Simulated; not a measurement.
## Single-point calculation of HgSe

- system: HgSe (F-43m, 2 atoms in the cell)
- method: DFT, PBEsol, all-electron LAPW, scalar-relativistic, no spin polarisation

The structure derives from a Materials Project entry. It belongs to a series of runs on one base structure; here: all sphere radii typed as 1.126 A. Figures and captions count atoms from 1; the log counts them from 0 in places.

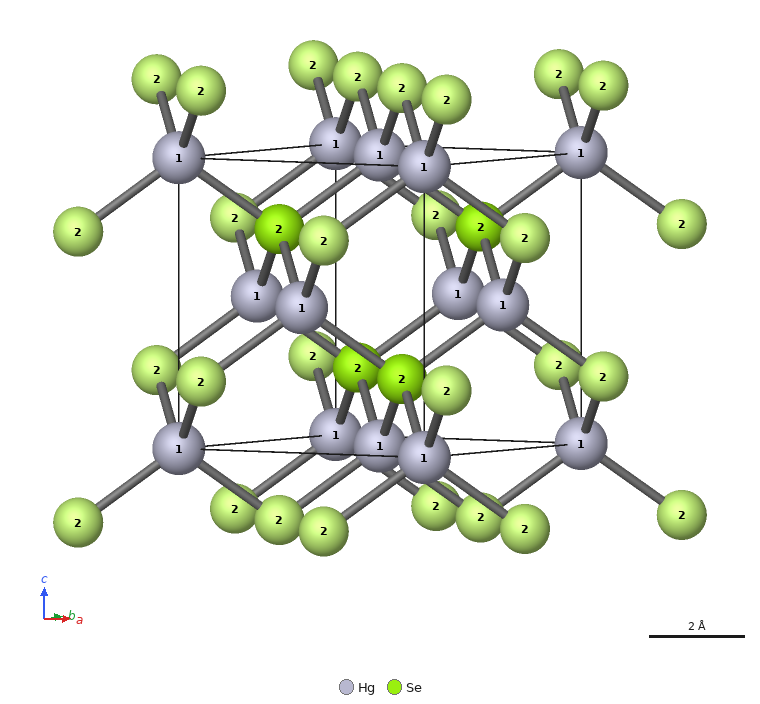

Figure 1. The input geometry (ball-and-stick view of the cell 4 times as large as that of the calculation, set on its symmetry axes, seen at an oblique angle; neighbours outside the cell are drawn fainter; atoms are numbered from 1 in the order of the input). Near neighbours in the crystal (not all of them lie inside the picture): Hg has 4 Se at 2.68 Å; Se has 4 Hg at 2.68 Å.

Input:
```yaml
crystal:
  lattice:
    - [0.0, 3.0963260113, 3.0963260113]
    - [3.0963260113, 0.0, 3.0963260113]
    - [3.0963260113, 3.0963260113, 0.0]
  atoms:
    - { symbol: Hg, position: [0.0, 0.0, 0.0] }
    - { symbol: Se, position: [0.25, 0.25, 0.25] }
kpoints:
  mp_grid: { grid: [10, 10, 10] }
scf:
  occupations: { method: fermi_dirac, width: 0.05 }
hamiltonian:
  xc: pbesol
  pseudopotentials:
    kind: all_electron
    lapw: { basis_error: 0.00025, muffin_tin_radii: { Se: 1.126, Hg: 1.126 } }
output:
  forces: true
  stress: true
  eigenvalues: true
```

Hardware: 1 thread of an x86-64 CPU, shared host.

Launch command:
```bash
dft run input.yaml --threads 1 --pin off --max-ram 2048MiB --backend cpu --events-out ev --progress --plain --runs-dir out
```

The program's output:
```
LAPW: plane waves up to 11.548 Å⁻¹, error target 2.5e-4 eV per atom; small_component_spin mean_spin; Se in spheres of 1.126 Å, 24 of its electrons in bands, Dirac shells []; Hg in spheres of 1.126 Å, 50 of its electrons in bands, Dirac shells [] (how accurate: hamiltonian.pseudopotentials.lapw.basis_error, Limitations)
Engine: dft, x86_64-unknown-linux-gnu
Pseudopotentials: kind: all_electron
Pseudopotential: Hg, LAPW, valence charge 50, lapw/all_electron/scalar/gaussian/Hg, Koelling and Harmon's equation, gaussian nucleus
Pseudopotential: Se, LAPW, valence charge 24, lapw/all_electron/scalar/gaussian/Se, Koelling and Harmon's equation, gaussian nucleus
Functional definition: PBEsol
  exchange = pbesol_x
  correlation = pbesol_c
Crystal: 2 atoms, lattice volume = 59.370 Å³
Basis set: ecut = 508.0802783198315 eV, 1471 PW (Γ), exchange–correlation at level 2
Bands: 45, of which v1, the nominal top of the filled ones, is band 37 counted from 1 (36 counted from 0)
Symmetry: 24 space group operations
Space group: F-43m (ITA 216), of the structure as read, at distance tolerance 3.9e-5 Å
k-points: 47 of 1000 (time reversal used)
Non-local potential: Hg, projectors of the file, none
Non-local potential: Se, projectors of the file, none
Initial density: superposition of atomic densities (chi_scale 0.1, normalization cell, long waves kept (reshape's long-wave potential 0.00 eV rms))
Initial wavefunctions: plane waves of lowest kinetic energy (no species holds an atomic orbital)
Functional: x = pbesol(κ = 0.804, μ = 0.12345679012345678), c = pbesol(β = 0.046)
iter 1 solved again at ethr=1.20e-3 eV; its pass at ethr=1.00e-1 eV (dr2=8.88e-1 eV) is discarded
SCF iter   1: F=—  HF=-599765.949639 eV  |F-HF|=—  |Δ(HF+E_count)|=         —  Δρ=2.68e-2  dr2=8.90e-1  ethr=1.20e-3  ⟨swp⟩=2.0  Hψ=12556  notcnv=0
preconditioner: auto → none  [insulator: Δε(μ)=0.477 eV  Ē_g=13.604 eV  σ=0.050 eV  W_gap=0.86  n_scr=14 (ndim 8)  ℏωp=20.4 eV  f_vac=0.371  D(μ)=0.04/eV (n_scr^D=0)  ε∞_Penn≈3.3]
iter 2 solved again at ethr=7.29e-5 eV; its pass at ethr=1.20e-3 eV (dr2=5.39e-2 eV) is discarded
SCF iter   2: F=—  HF=-599765.696230 eV  |F-HF|=—  |Δ(HF+E_count)|=   2.53e-1  Δρ=8.88e-3  dr2=5.39e-2  ethr=7.29e-5  ⟨swp⟩=2.0  Hψ=10870  notcnv=0
SCF iter   3: F=—  HF=-599765.645668 eV  |F-HF|=—  |Δ(HF+E_count)|=   5.06e-2  Δρ=4.59e-3  dr2=1.07e-2  ethr=7.29e-5  ⟨swp⟩=3.0  Hψ=6402  notcnv=0
SCF iter   4: F=—  HF=-599765.644061 eV  |F-HF|=—  |Δ(HF+E_count)|=         —  Δρ=1.07e-3  dr2=4.27e-4  ethr=1.45e-5  ⟨swp⟩=2.0  Hψ=5877  notcnv=0
the basis was enlarged: its passes take 232.6 KiB over the memory plan, 1 of 1 planned eigensolver slots
SCF iter   5: F=—  HF=-599765.643948 eV  |F-HF|=—  |Δ(HF+E_count)|=   1.13e-4  Δρ=1.63e-4  dr2=7.90e-6  ethr=5.77e-7  ⟨swp⟩=2.0  Hψ=5877  notcnv=0
SCF iter   6: F=—  HF=-599765.643949 eV  |F-HF|=—  |Δ(HF+E_count)|=   1.61e-6  Δρ=4.16e-5  dr2=4.94e-7  ethr=1.07e-8  ⟨swp⟩=2.7  Hψ=5927  notcnv=0
SCF iter   7: F=-599765.643949 eV  HF=-599765.643949 eV  |F-HF|=2.21e-8  |Δ(HF+E_count)|=   5.47e-8  Δρ=7.20e-6  dr2=1.41e-8  ethr=6.67e-10  ⟨swp⟩=3.0  Hψ=6222  notcnv=0
SCF 1 converged in 7 iterations: F = -599765.643949 eV  dr2 = 1.41e-8
SCF converged after 7 iterations
Free energy (F): -599765.643949 eV
Harris-Foulkes:  -599765.643949 eV  (|F-HF|=2.21e-8)
Internal energy: -599765.643528 eV  (E = F + TS)
E sigma→0 (E₀):  -599765.643739 eV
Entropy (-TS):   -0.000421 eV (-0.211 meV/atom)
Fermi energy:    9.420934 eV
--- Per-component energies (eV) ---
  E_band       = -9954.637721
  E_kinetic    = 678143.490928
  E_xc         = -12338.353396
  E_electrostatic = -1265570.781061  (all electrons and nuclei)
  E_smearing   = -0.000421  (= −TS)
  E_closure    = 0.000000  (closes the sum)
  E_atoms      = -599760.826423  (free atoms, spherical and without spin; not in F)
  Σ components = -599765.643949   (vs F -599765.643949, Δ=0.00e0)
  Basis errors (estimates in eV, not in F): energy 7.7e-5 per atom: plane waves 6.8e-5 (4.2e-5 summed), levels above the bands 4.7e-103, relativity 1.8e-8, radial functions 8.4e-6, core shells 2.0e-7; eigenvalues (radial functions only) 2.7e-6; not estimated: angular momenta, meshes, grids; target (lapw.basis_error) 2.5e-4; muffin-tin radii Se 1.126 Å, Hg 1.126 Å
--- Forces (eV/Å), atoms counted from 1 ---
  atom   1  Hg    -0.00000000     0.00000000     0.00000000
  atom   2  Se     0.00000000    -0.00000000     0.00000000
  max |Σ_I F_I| component: 3.24e-17 eV/Å
--- Stress (GPa, compression-positive) ---
       -1.385762       0.000000      -0.000000
        0.000000      -1.385762       0.000000
       -0.000000       0.000000      -1.385762
  P = ⅓ Tr σ = -1.3858 GPa (-13.858 kbar)
--- Band table (eV; the first three rows and the last of 47) ---
  k-point 0: bands = ["-562.4213", "-562.4213", "-562.4213", "-335.0250", "-335.0250", "-335.0225", "-335.0225", "-335.0225", "-197.9691", "-137.6329", "-137.6329", "-137.6329", "-104.9899", "-82.9451", "-82.9451", "-82.9451", "-82.9438", "-82.9438", "-82.9438", "-82.9422", "-53.4004", "-53.4004", "-53.4004", "-38.0619", "-38.0619", "-38.0619", "-38.0592", "-38.0592", "-3.7852", "2.4778", "2.4778", "2.4778", "3.1395", "3.1395", "8.2440", "9.3335", "9.3335", "9.3335", "14.8275", "14.8275", "14.8275", "17.5462", "20.5471", "20.5471", "21.0144"]
  k-point 1: bands = ["-562.4213", "-562.4213", "-562.4213", "-335.0250", "-335.0250", "-335.0225", "-335.0225", "-335.0225", "-197.9691", "-137.6329", "-137.6329", "-137.6329", "-104.9899", "-82.9451", "-82.9451", "-82.9451", "-82.9438", "-82.9438", "-82.9438", "-82.9422", "-53.4005", "-53.4004", "-53.4004", "-38.0619", "-38.0619", "-38.0619", "-38.0592", "-38.0592", "-3.7465", "2.4952", "2.4958", "2.4958", "3.1380", "3.1380", "7.6778", "9.2391", "9.2391", "9.7380", "14.5316", "14.9622", "14.9622", "18.2651", "19.8319", "19.8319", "20.5280"]
  k-point 2: bands = ["-562.4213", "-562.4213", "-562.4213", "-335.0250", "-335.0250", "-335.0225", "-335.0225", "-335.0225", "-197.9691", "-137.6329", "-137.6329", "-137.6329", "-104.9899", "-82.9451", "-82.9451", "-82.9451", "-82.9438", "-82.9438", "-82.9438", "-82.9422", "-53.4005", "-53.4005", "-53.4005", "-38.0619", "-38.0619", "-38.0619", "-38.0592", "-38.0592", "-3.6433", "2.5405", "2.5405", "2.5695", "3.1383", "3.1383", "6.6918", "9.0053", "9.0053", "10.1936", "14.4032", "15.2580", "15.2580", "18.8435", "19.3753", "19.3753", "20.9574"]
  k-point 46: bands = ["-562.4213", "-562.4213", "-562.4213", "-335.0250", "-335.0250", "-335.0225", "-335.0225", "-335.0225", "-197.9691", "-137.6329", "-137.6329", "-137.6329", "-104.9899", "-82.9451", "-82.9451", "-82.9451", "-82.9438", "-82.9438", "-82.9438", "-82.9422", "-53.4007", "-53.4006", "-53.4006", "-38.0620", "-38.0619", "-38.0618", "-38.0592", "-38.0592", "-3.2168", "2.7391", "2.8368", "3.0263", "3.1416", "3.6504", "4.3252", "6.8773", "7.1085", "12.6821", "13.9380", "15.8249", "16.7897", "19.1322", "21.5104", "21.5716", "22.0917"]
```

Key numbers:

| quantity | value |
| --- | --- |
| outcome | converged |
| space group (tolerance 0.01 Å) | F-43m (216) |
| electrons in bands (core shells apart) | 74 |
| free energy | −599765.6439 eV |
| Fermi energy | 9.421 eV |
| pressure | −1.39 GPa |
| largest force (length of the vector) | under 0.001 eV/Å |
| wall time | 99 s |
| peak memory | 0.64 GiB |

Spin–orbit coupling is left out, which matters for Hg.
